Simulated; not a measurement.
**InNi2SbO6 (R3): seeking the equilibrium cell**

Aim: the volume at which the pressure of InNi2SbO6 (R3) vanishes.

Computed with an electronic-structure code (DFT r²SCAN, scalar-relativistic, plane waves, PAW, unless a step's input says otherwise).

## (1) The starting structure

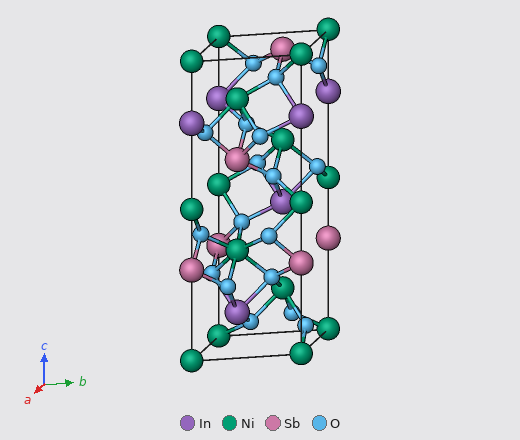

The starting structure, seen slightly off an axis (indium purple, nickel teal, antimony pink, oxygen blue). Atoms on the faces are drawn again on the opposite ones. The cell drawn here is the conventional one.

Structure file:

```xyz
10
Lattice="2.6432 1.5260 4.7467 -2.6432 1.5260 4.7467 0.0000 -3.0521 4.7467" Properties=species:S:1:pos:R:3 pbc="T T T"
In    0.0000    0.0000    2.9289
Ni    0.0000    0.0000   14.2168
Ni    0.0000    0.0000    7.0228
Sb    0.0000    0.0000    9.9103
O     1.8571    0.0680    6.0909
O    -0.8696   -1.6423    6.0909
O    -0.9875    1.5742    6.0909
O    -1.5349   -0.0688    8.5442
O     0.7078    1.3637    8.5442
O     0.8271   -1.2949    8.5442
```

The moments start at Ni 2.00 μB.

## (2) First run, at the start cell

Input file input.yaml:

```yaml
crystal:
  lattice:
    - [2.6431540372, 1.5260256949, 4.7466677741]
    - [-2.6431540372, 1.5260256949, 4.7466677741]
    - [0.0, -3.0520513898, 4.7466677741]
  atoms:
    - { symbol: In, position: [0.205683, 0.205683, 0.205683] }
    - { symbol: Ni, position: [0.998368, 0.998368, 0.998368], spin: 2.0 }
    - { symbol: Ni, position: [0.49317433, 0.49317433, 0.49317433], spin: 2.0 }
    - { symbol: Sb, position: [0.695951, 0.695951, 0.695951] }
    - { symbol: O, position: [0.786458, 0.083862, 0.412867] }
    - { symbol: O, position: [0.083862, 0.412867, 0.786458] }
    - { symbol: O, position: [0.412867, 0.786458, 0.083862] }
    - { symbol: O, position: [0.30214, 0.88285, 0.615045] }
    - { symbol: O, position: [0.88285, 0.615045, 0.30214] }
    - { symbol: O, position: [0.615045, 0.30214, 0.88285] }
basis:
  ecutwfc: 420
  ecutrho_ratio: 4
kpoints:
  mp_grid: { grid: [6, 6, 6] }
hamiltonian:
  xc: pbe
scf:
  occupations: { method: gaussian, width: 0.05 }
output:
  forces: true
  stress: true
  eigenvalues: true
  populations: true
magnetization:
  spin_polarized: true
relax:
  f_tol: 0.03
  max_steps: 60
  cell: { stress_tol: 0.3 }
```

Run with:

```console
$ dft run input.yaml --threads 8 --pin off --max-ram 22528MiB --backend cpu --events-out ev --progress --plain --runs-dir out
```

Standard output:

```text
Warning: RAYON_NUM_THREADS=8 ignored (pool sized by the plan → 8); use --threads N
Engine: dft, x86_64-unknown-linux-gnu
Pseudopotentials: kind: paw
Pseudopotential: In, paw, valence charge 13, recommended cutoff 420 eV (normal), In.paw
Pseudopotential: Ni, paw, valence charge 18, recommended cutoff 420 eV (normal), Ni.paw
Pseudopotential: Sb, paw, valence charge 15, recommended cutoff 420 eV (normal), Sb.paw
Pseudopotential: O, paw, valence charge 6, recommended cutoff 420 eV (normal), O.paw
Functional definition: PBE
  parameter kappa = 0.804
  parameter beta = 0.06672455060314922
  exchange = pbe_x(kappa = kappa, mu = beta*pi^2/3)
  correlation = pbe_c(beta = beta)
Crystal: 10 atoms, lattice volume = 114.875 Å³
Basis set: ecut = 420 eV, 2253 PW (Γ), exchange–correlation on 80×80×80 points (8 copies of the dense FFT grid, shifted against one another)
Bands: 63, of which v1, the nominal top of the filled ones, is band 50 counted from 1 (49 counted from 0)
Symmetry: 3 space group operations
Space group: R3 (ITA 146), of the structure as read, at distance tolerance 4.9e-5 Å
Magnetic group: BNS 146.10 (UNI 1240), of the structure as read, at distance tolerance 4.9e-5 Å
k-points: 40 of 216 (time reversal used)
Non-local potential: In, projectors of the file, l = 0: 2, l = 1: 2, l = 2: 2, l = 3: 2
Non-local potential: Ni, projectors of the file, l = 0: 3, l = 1: 2, l = 2: 3, l = 3: 1
Non-local potential: Sb, projectors of the file, l = 0: 2, l = 1: 2, l = 2: 2, l = 3: 2
Non-local potential: O, projectors of the file, l = 0: 2, l = 1: 2, l = 2: 1
PAW form: soft (Blöchl's): semilocal exchange-correlation on the pseudo side does not see the compensation charge
PAW one-centre angular grid: In, 590 points (default); XC on 64 Gauss nodes
PAW one-centre angular grid: Ni, 590 points (default); XC on 64 Gauss nodes
PAW one-centre angular grid: Sb, 590 points (default); XC on 64 Gauss nodes
PAW one-centre angular grid: O, 110 points (default); XC on 64 Gauss nodes
Initial density: superposition of atomic densities (chi_scale 0.1, normalization cell, long waves kept (reshape's long-wave potential 0.03 eV rms))
Starting moments: Σ|m| = 4 μB on 2 of 10 sites
Initial wavefunctions: pseudopotential atomic-orbital guess
Functional: x = pbe(κ = 0.804, μ = 0.2195149727645171), c = pbe(β = 0.06672455060314922)
SCF iter   1: F=—  HF=-27163.303578 eV  |F-HF|=—  |Δ(HF+E_count)|=         —  Δρ=1.17e-1 (↑6.00e-2 ↓1.17e-1)  dr2=2.59e1  dr2_m=1.54e0  M=3.996 μB ∫|m|=3.998 μB  β_m=0.30  ethr=3.10e-3  ⟨swp⟩=5.8  Hψ=18024  notcnv=0  defer=18
Mixer restart at iter 1: flushing history
preconditioner: auto → Resta (q_TF=auto, 2.666 Å⁻¹)  ε∞=4.8  [insulator: Δε(μ)=0.085 eV  Ē_g=16.339 eV  σ=0.050 eV  W_gap=0.77  n_scr=34 (ndim 8)  ℏωp=31.8 eV  f_vac=0.004  D(μ)=0.22/eV (n_scr^D=0)  ε∞_Penn≈4.8]
spin=Collinear: Resta preconditioning applied to the charge; magnetization (m = ρ↑ − ρ↓) channel mixes plain (no charge-response kernel on spin).
SCF iter   2: F=—  HF=-27162.728270 eV  |F-HF|=—  |Δ(HF+E_count)|=   5.75e-1  Δρ=4.59e-2 (↑2.74e-2 ↓4.59e-2)  dr2=3.94e0  dr2_m=4.24e-1  M=4.000 μB ∫|m|=4.020 μB  β_m=0.36  ethr=3.10e-3  ⟨swp⟩=3.0  Hψ=10541  notcnv=0  defer=630
SCF iter   3: F=—  HF=-27162.683341 eV  |F-HF|=—  |Δ(HF+E_count)|=   4.49e-2  Δρ=2.79e-2 (↑1.56e-2 ↓2.79e-2)  dr2=1.49e0  dr2_m=1.50e-1  M=4.000 μB ∫|m|=4.037 μB  β_m=0.50  ethr=3.10e-3  ⟨swp⟩=2.0  Hψ=6236  notcnv=0  defer=644
SCF iter   4: F=—  HF=-27162.635074 eV  |F-HF|=—  |Δ(HF+E_count)|=   4.83e-2  Δρ=5.80e-3 (↑4.46e-3 ↓5.80e-3)  dr2=6.51e-2  dr2_m=1.75e-3  M=4.000 μB ∫|m|=4.077 μB  β_m=0.64  ethr=1.49e-3  ⟨swp⟩=3.4  Hψ=7993  notcnv=0  defer=646
SCF iter   5: F=—  HF=-27162.670880 eV  |F-HF|=—  |Δ(HF+E_count)|=         —  Δρ=5.62e-3 (↑2.56e-3 ↓5.62e-3)  dr2=4.00e-2  dr2_m=3.27e-3  M=4.000 μB ∫|m|=4.085 μB  β_m=0.64  ethr=6.51e-5  ⟨swp⟩=2.3  Hψ=7174  notcnv=0  defer=607
Mixer restart at iter 5: flushing history
SCF iter   6: F=—  HF=-27162.681725 eV  |F-HF|=—  |Δ(HF+E_count)|=   1.08e-2  Δρ=2.20e-3 (↑2.20e-3 ↓1.82e-3)  dr2=1.15e-2  dr2_m=2.28e-4  M=4.000 μB ∫|m|=4.085 μB  β_m=0.59  ethr=4.00e-5  ⟨swp⟩=2.0  Hψ=9433  notcnv=0  defer=607
SCF iter   7: F=—  HF=-27162.678062 eV  |F-HF|=—  |Δ(HF+E_count)|=   3.66e-3  Δρ=2.30e-3 (↑1.03e-3 ↓2.30e-3)  dr2=7.48e-3  dr2_m=5.70e-4  M=4.000 μB ∫|m|=4.086 μB  β_m=0.61  ethr=1.15e-5  ⟨swp⟩=2.0  Hψ=10088  notcnv=0  defer=607
SCF iter   8: F=—  HF=-27162.678745 eV  |F-HF|=—  |Δ(HF+E_count)|=   6.83e-4  Δρ=9.62e-4 (↑4.78e-4 ↓9.62e-4)  dr2=1.47e-3  dr2_m=8.84e-5  M=4.000 μB ∫|m|=4.087 μB  β_m=0.54  ethr=7.48e-6  ⟨swp⟩=2.0  Hψ=5859  notcnv=0  defer=607
SCF iter   9: F=—  HF=-27162.678909 eV  |F-HF|=—  |Δ(HF+E_count)|=   1.64e-4  Δρ=2.28e-4 (↑1.55e-4 ↓2.28e-4)  dr2=1.64e-4  dr2_m=4.20e-6  M=4.000 μB ∫|m|=4.087 μB  β_m=0.61  ethr=1.47e-6  ⟨swp⟩=2.0  Hψ=9010  notcnv=0  defer=607
SCF iter  10: F=—  HF=-27162.679013 eV  |F-HF|=—  |Δ(HF+E_count)|=   1.04e-4  Δρ=6.67e-5 (↑6.02e-5 ↓6.67e-5)  dr2=2.92e-5  dr2_m=1.85e-7  M=4.000 μB ∫|m|=4.087 μB  β_m=0.77  ethr=1.64e-7  ⟨swp⟩=2.0  Hψ=6893  notcnv=0  defer=607
SCF iter  11: F=—  HF=-27162.679039 eV  |F-HF|=—  |Δ(HF+E_count)|=   2.59e-5  Δρ=2.42e-5 (↑1.57e-5 ↓2.42e-5)  dr2=1.83e-6  dr2_m=4.84e-8  M=4.000 μB ∫|m|=4.087 μB  β_m=0.88  ethr=2.92e-8  ⟨swp⟩=2.0  Hψ=7208  notcnv=0  defer=607
SCF iter  12: F=—  HF=-27166.896768 eV  |F-HF|=—  |Δ(HF+E_count)|=         —  Δρ=1.55e-1 (↑1.55e-1 ↓1.52e-1)  dr2=1.13e-2  dr2_m=2.48e1  M=0.000 μB ∫|m|=3.379 μB  β_m=1.00  ethr=1.83e-9  ⟨swp⟩=2.0  Hψ=7847  notcnv=0  defer=607
Mixer restart at iter 12: flushing history
SCF iter  13: F=—  HF=-27162.855129 eV  |F-HF|=—  |Δ(HF+E_count)|=    4.04e0  Δρ=1.39e-2 (↑2.93e-3 ↓1.39e-2)  dr2=1.64e-1  dr2_m=4.59e-2  M=0.000 μB ∫|m|=3.421 μB  β_m=0.88  ethr=5.00e-5  ⟨swp⟩=4.0  Hψ=11444  notcnv=0  defer=607
SCF iter  14: F=—  HF=-27162.986111 eV  |F-HF|=—  |Δ(HF+E_count)|=   1.31e-1  Δρ=2.05e-2 (↑2.05e-2 ↓1.15e-2)  dr2=7.14e-1  dr2_m=2.40e-2  M=-0.002 μB ∫|m|=3.508 μB  β_m=0.47  ethr=5.00e-5  ⟨swp⟩=3.6  Hψ=10923  notcnv=0  defer=706  recentre
SCF iter  15: F=—  HF=-27162.824304 eV  |F-HF|=—  |Δ(HF+E_count)|=   1.62e-1  Δρ=7.81e-3 (↑1.71e-3 ↓7.81e-3)  dr2=5.07e-2  dr2_m=1.46e-2  M=0.000 μB ∫|m|=3.455 μB  β_m=0.66  ethr=5.00e-5  ⟨swp⟩=3.1  Hψ=10603  notcnv=0  defer=703
SCF iter  16: F=—  HF=-27162.811154 eV  |F-HF|=—  |Δ(HF+E_count)|=   1.31e-2  Δρ=1.86e-3 (↑1.65e-3 ↓1.86e-3)  dr2=8.36e-3  dr2_m=1.41e-4  M=0.000 μB ∫|m|=3.488 μB  β_m=0.50  ethr=5.00e-5  ⟨swp⟩=2.0  Hψ=8450  notcnv=0  defer=706
SCF iter  17: F=—  HF=-27162.808734 eV  |F-HF|=—  |Δ(HF+E_count)|=   2.42e-3  Δρ=3.20e-4 (↑2.02e-4 ↓3.20e-4)  dr2=1.75e-4  dr2_m=2.99e-5  M=0.000 μB ∫|m|=3.494 μB  β_m=0.60  ethr=8.36e-6  ⟨swp⟩=2.0  Hψ=9009  notcnv=0  defer=706
SCF iter  18: F=—  HF=-27162.808700 eV  |F-HF|=—  |Δ(HF+E_count)|=   3.35e-5  Δρ=1.20e-4 (↑8.51e-5 ↓1.20e-4)  dr2=1.81e-5  dr2_m=3.56e-6  M=0.000 μB ∫|m|=3.493 μB  β_m=0.80  ethr=1.75e-7  ⟨swp⟩=2.0  Hψ=5683  notcnv=0  defer=706
SCF iter  19: F=—  HF=-27162.808705 eV  |F-HF|=—  |Δ(HF+E_count)|=   5.27e-6  Δρ=6.88e-5 (↑6.88e-5 ↓5.82e-5)  dr2=1.18e-5  dr2_m=5.23e-7  M=0.000 μB ∫|m|=3.492 μB  β_m=0.90  ethr=1.81e-8  ⟨swp⟩=2.0  Hψ=7180  notcnv=0  defer=706
SCF iter  20: F=—  HF=-27162.808704 eV  |F-HF|=—  |Δ(HF+E_count)|=   1.06e-6  Δρ=9.18e-6 (↑9.18e-6 ↓6.07e-6)  dr2=1.30e-7  dr2_m=1.97e-8  M=0.000 μB ∫|m|=3.493 μB  β_m=0.95  ethr=1.18e-8  ⟨swp⟩=2.0  Hψ=7180  notcnv=0  defer=706
SCF iter  21: F=—  HF=-27162.808704 eV  |F-HF|=—  |Δ(HF+E_count)|=   3.16e-8  Δρ=2.55e-6 (↑2.08e-6 ↓2.55e-6)  dr2=1.05e-8  dr2_m=1.24e-9  M=0.000 μB ∫|m|=3.493 μB  β_m=0.98  ethr=1.30e-10  ⟨swp⟩=2.0  Hψ=6242  notcnv=0  defer=706
SCF iter  22: F=-27162.808704 eV  HF=-27162.808704 eV  |F-HF|=1.22e-8  |Δ(HF+E_count)|=  9.90e-10  Δρ=2.37e-6 (↑2.37e-6 ↓1.47e-6)  dr2=1.23e-8  dr2_m=4.38e-10  M=0.000 μB ∫|m|=3.493 μB  ethr=1.05e-11  ⟨swp⟩=9.7  Hψ=23421  notcnv=0
WARN: the starting moments were not kept: 1 of 2 ended reversed and 1 kept their direction, counting a site from 0.1 μB. The largest reversed, site 2 (counted from 0, in the order of the report's site_moments_mub), started with +2.0 μB and closes at -1.5e0 μB in its sphere. The net magnetisation is 3.0e-9 μB in size, at most 0.1 of the 4 μB that the starting moments add up to as vectors. The SCF closed on another magnetic arrangement than the starting moments describe; that does not show which of the two is lower. To try another start: change the starting moments (crystal.atoms[].spin, magnetization.per_species, magnetization.initial_magnetization, or on a non-collinear deck that types none of these the spinor_matrix: blocks that start its atoms; where the total moment is fixed, keep their sum and leave initial_magnetization as it is; typed ones take the place of any that the run laid by itself, positive ones on a crystal's lanthanoids without a Hubbard term where scf.initial_density.shell_occupations: [] is typed); see also scf.mixing.spin_hold.
SCF 1 converged in 22 iterations: F = -27162.808704 eV  dr2 = 1.23e-8
relax step   1: F+E_penalty+E_count = -27162.80870429 eV  Δ(F+E_penalty+E_count) = +0.000e0 eV  max|allowed force component| = 2.902e-1 eV/Å  Δτ_max = 0.0000 Å  P = -0.452 GPa  Ω = 114.875 Å³  (22 SCF iters, dr2 threshold 1.00e-7 eV, accepted)
[... from here on, the SCF cycles and remarks between the steps are left out ...]
relax step   2: F+E_penalty+E_count = -27162.83103509 eV  Δ(F+E_penalty+E_count) = -2.233e-2 eV  max|allowed force component| = 1.431e-1 eV/Å  Δτ_max = 0.0156 Å  P = -0.410 GPa  Ω = 114.557 Å³  energy of the carried Pulay correction = +1.405e-3 eV  (8 SCF iters, dr2 threshold 1.00e-6 eV, accepted)
relax step   3: F+E_penalty+E_count = -27162.84306652 eV  Δ(F+E_penalty+E_count) = -1.203e-2 eV  max|allowed force component| = 7.848e-2 eV/Å  Δτ_max = 0.0202 Å  P = +0.291 GPa  Ω = 113.891 Å³  energy of the carried Pulay correction = +4.362e-3 eV  (9 SCF iters, dr2 threshold 1.00e-6 eV, accepted)
relax step   4: F+E_penalty+E_count = -27162.84285423 eV  Δ(F+E_penalty+E_count) = +2.123e-4 eV  max|allowed force component| = 3.887e-2 eV/Å  Δτ_max = 0.0041 Å  P = -0.059 GPa  Ω = 114.107 Å³  energy of the carried Pulay correction = +3.404e-3 eV  (7 SCF iters, dr2 threshold 3.85e-7 eV, accepted)
relax step   5: F+E_penalty+E_count = -27162.84328646 eV  Δ(F+E_penalty+E_count) = -4.322e-4 eV  max|allowed force component| = 3.842e-2 eV/Å  Δτ_max = 0.0032 Å  P = +0.041 GPa  Ω = 114.036 Å³  energy of the carried Pulay correction = +3.718e-3 eV  (7 SCF iters, dr2 threshold 9.45e-8 eV, accepted)
relax step   6: F+E_penalty+E_count = -27162.84320363 eV  Δ(F+E_penalty+E_count) = +8.283e-5 eV  max|allowed force component| = 5.027e-3 eV/Å  Δτ_max = 0.0020 Å  P = -0.010 GPa  Ω = 114.075 Å³  energy of the carried Pulay correction = +3.546e-3 eV  (7 SCF iters, dr2 threshold 9.23e-8 eV, accepted)
relax step   7: F+E_penalty+E_count = -27162.84004220 eV  Δ(F+E_penalty+E_count) = +3.161e-3 eV  max|allowed force component| = 4.965e-3 eV/Å  Δτ_max = 0.0000 Å  P = -0.054 GPa  Ω = 114.075 Å³  stress off target by 6.09e-2 GPa  SCF on the basis re-selected at this cell (its energy is not comparable with the rows above)  (7 SCF iters)
basis re-selected at this cell: Δ(F+E_penalty+E_count) = +3.161e-3 eV, ΔP = -0.043 GPa vs the last step (what re-selecting the basis moved, of the pressure what is left beyond the Pulay correction that the steps carried, after the strain that the cell walked since its last selection, with what the two solves' SCF thresholds leave and, on support functions, any second-order correction that the steps lacked; it is no measure of the basis error at this ecutwfc). This SCF's stress stands 6.09e-2 GPa from its target on what of the cell is left free (relax.cell.stress_tol is 3.00e-1 GPa) and its largest allowed force component is 4.97e-3 eV/Å (relax.f_tol is 3.00e-2 eV/Å): within both
SCF converged after 7 iterations
Magnetization: 0.0000 μB (50.0000 up, 50.0000 down)
Absolute magnetization: 3.4540 μB (∫|ρ↑−ρ↓|, with the PAW one-centre terms)
Spin contamination: 1.7792 ħ² per cell (⟨S²⟩ above its minimum at these occupations)
Per-site moments (μB) at R_I (Å): [(0.001448933943531996, 0.8805156831462407), (1.4408296634407252, 0.8425767127005942), (-1.4517660159410688, 0.8533445287755304), (-0.0016106849438681206, 0.8317370947858614), (0.008897561480370466, 0.8317370947858614), (0.00889756148037058, 0.8317370947858614), (0.008897561480370082, 0.8317370947858614), (-0.00689987725739622, 0.8425767127005942), (-0.00689987725739627, 0.8425767127005948), (-0.006899877257396394, 0.8425767127005944)]
Free energy (F): -27162.840042 eV
Harris-Foulkes:  -27162.840042 eV  (|F-HF|=7.42e-10)
Internal energy: -27162.840041 eV  (E = F + TS)
E sigma→0 (E₀):  -27162.840042 eV
Entropy (-TS):   -0.000001 eV (-0.000 meV/atom)
Fermi energy:    10.980968 eV
--- Per-component energies (eV) ---
  E_band       = -916.478171
  E_kinetic    = 2054.722025
  E_local      = -13134.070806  (includes V_loc(G=0)·N_el)
  E_nonlocal   = 2315.170221
  E_hartree    = 5455.029473
  E_xc         = -957.812384
  E_vxc        = -969.095630  (∫ρ·V_xc dr)
  E_paw        = -12957.917059  (= ΣΔE_a)
  E_vpaw       = -2093.280377  (= ΣTr[D̂ρ^β])
  E_aug_tail   = 0.015502  (compensation charges beyond the density's cutoff)
  E_ewald      = -9937.977014
  E_smearing   = -0.000001  (= −TS)
  E_closure    = 0.000000  (closes the sum)
  Σ components = -27162.840042   (vs F -27162.840042, Δ=0.00e0)
--- Forces (eV/Å), atoms counted from 1 ---
  atom   1  In     0.00000000    -0.00000000     0.00213272
  atom   2  Ni     0.00000000    -0.00000000    -0.00078638
  atom   3  Ni     0.00000000    -0.00000000     0.00496579
  atom   4  Sb    -0.00000000     0.00000000    -0.00160383
  atom   5  O      0.00146002    -0.00018351    -0.00020199
  atom   6  O     -0.00088894    -0.00117265    -0.00020199
  atom   7  O     -0.00057108     0.00135617    -0.00020199
  atom   8  O     -0.00040496    -0.00029432    -0.00136503
  atom   9  O     -0.00005241     0.00049787    -0.00136503
  atom  10  O      0.00045737    -0.00020354    -0.00136503
  max |Σ_I F_I| component: 7.25e-6 eV/Å
--- Stress (GPa, compression-positive) ---
       -0.060908      -0.000001       0.000000
        0.000001      -0.060908      -0.000000
        0.000000      -0.000000      -0.039356
  P = ⅓ Tr σ = -0.0537 GPa (-0.537 kbar)
--- Band table (eV; the first three rows and the last of 80) ---
  k-point 0 ↑: bands = ["-92.9773", "-91.1261", "-53.3906", "-53.3906", "-53.2984", "-51.5634", "-51.5561", "-51.5561", "-18.9358", "-18.9358", "-18.8229", "-18.7975", "-18.7975", "-9.1866", "-7.4563", "-7.3874", "-7.3874", "-7.0667", "-7.0667", "-2.9282", "-2.9160", "-2.9160", "-2.6437", "-2.6437", "0.9987", "4.1819", "4.1819", "4.6504", "5.0919", "5.8073", "5.8073", "6.2165", "6.5839", "6.5839", "6.7289", "7.8022", "7.8022", "8.2369", "8.2369", "8.4073", "8.7372", "8.7372", "9.5317", "9.6061", "9.6061", "9.9830", "9.9830", "10.3885", "10.7994", "10.7994", "11.0907", "12.6612", "12.6612", "14.7491", "16.9761", "17.8266", "17.8266", "18.1700", "19.3993", "19.8611", "20.3036", "20.3036", "21.2196"]
[... 3 lines left out ...]
--- Relaxed structure (6 steps of the walk, 6 accepted, 1 SCFs on fresh bases) ---
  F+E_penalty+E_count = -27162.84004220 eV   max|allowed force component| = 4.965e-3 eV/Å   (the final SCF, on the basis selected at the relaxed cell)
  cell:  # Å, volume = 114.0747 Å³
    - [2.637689914315819, 1.5228709820689987, 4.733162264640649]
    - [-2.637689914315819, 1.5228709820689987, 4.733162264640649]
    - [-5.5944163845581734e-21, -3.045741964137998, 4.733162264640649]
  atoms:
    - { symbol: In, position: [0.20606877289913655, 0.20606877289913655, 0.20606877289913658] }
    - { symbol: Ni, position: [1.0005092370038362, 1.0005092370038362, 1.0005092370038362] }
    - { symbol: Ni, position: [0.49494925950925633, 0.49494925950925633, 0.4949492595092564] }
    - { symbol: Sb, position: [0.6965916094221918, 0.6965916094221918, 0.6965916094221919] }
    - { symbol: O, position: [0.7828637266376341, 0.09004328180862659, 0.40792391123688265] }
    - { symbol: O, position: [0.09004328180862653, 0.4079239112368826, 0.7828637266376344] }
    - { symbol: O, position: [0.40792391123688265, 0.7828637266376343, 0.09004328180862659] }
    - { symbol: O, position: [0.2968616991690007, 0.8799682227061862, 0.6206186096072488] }
    - { symbol: O, position: [0.879968222706186, 0.6206186096072486, 0.2968616991690007] }
    - { symbol: O, position: [0.6206186096072487, 0.29686169916900074, 0.8799682227061862] }
--- Löwdin populations: 10 sites ---
  site symbol       q [e]    m [muB]
     0     In     11.9497     0.0033
     1     Ni     16.8598     1.4185
     2     Ni     16.8642    -1.4339
     3     Sb     12.8847     0.0000
     4      O      6.8334     0.0076
     5      O      6.8334     0.0076
     6      O      6.8334     0.0076
     7      O      6.8212    -0.0035
     8      O      6.8212    -0.0035
     9      O      6.8212    -0.0035
  spilling = 0.004777 (of n_electrons = 100.000000)
```

It took 23 s on 8 threads of AMD EPYC 9R45 (Zen 5), shared host; peak memory 1.2 GiB.

Step by step:

```tsv
step	energy from step 1 (meV/atom)	largest force component (eV/Å)	pressure (GPa)	volume (Å³/atom)
1	0.0	0.290	-0.45	11.487
2	-2.2	0.143	-0.41	11.456
3	-3.4	0.078	0.29	11.389
4	-3.4	0.039	-0.06	11.411
5	-3.5	0.038	0.04	11.404
6	-3.4	0.005	-0.01	11.407
7	-3.1	0.005	-0.05	11.407
```

Step 1 is the start. Step 7 repeats the geometry before it on a plane-wave basis chosen anew for the final cell, which shifts the energy by +0.3 meV/atom.

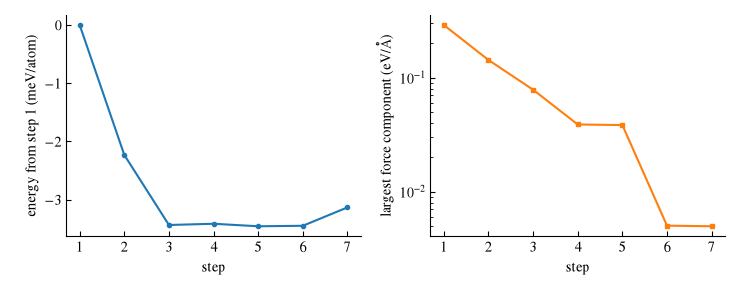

Energy and largest force along the relaxation.

This gives: volume 11.407 Å³/atom, pressure -0.05 GPa, gap on the mesh 0.24 eV, moments in the atoms' spheres Ni 1.44, -1.45 μB.

[end of part 1 of 4]
